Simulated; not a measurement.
# The band structure of CsCl

CsCl, cubic, space group Pm3̄m (No. 221), a = 4.123 Å. These bands were taken from a PBEsol calculation with spin–orbit coupling by the program (a plane-wave cutoff of 420 eV and 6 × 6 × 6 k-points). Dots are the computed points. Zero is the top of the valence band.

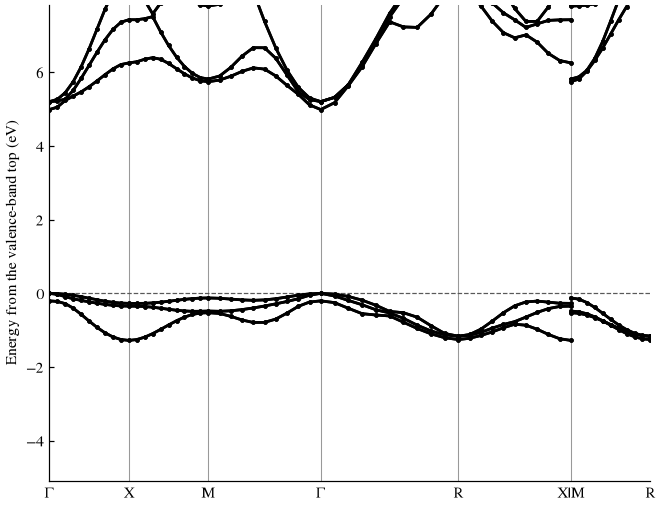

## Exercises

1. Where on the path is the highest filled state?
2. Where does the lowest empty state lie?
3. Is the gap on this path direct, and how large is it?

## Answers

1. At Γ.
2. At Γ.
3. Direct, 4.99 eV.

PBEsol as a rule gives too small a gap, so the measured one is probably larger.

Cost of the run (SCF, optical response and bands, PBEsol, spin-orbit, CsCl, 2 atoms, k-mesh 6×6×6, cutoff 420 eV, dense mesh 8×8×8): 47 s of wall time on 4 threads of Arm Neoverse V1, shared host.
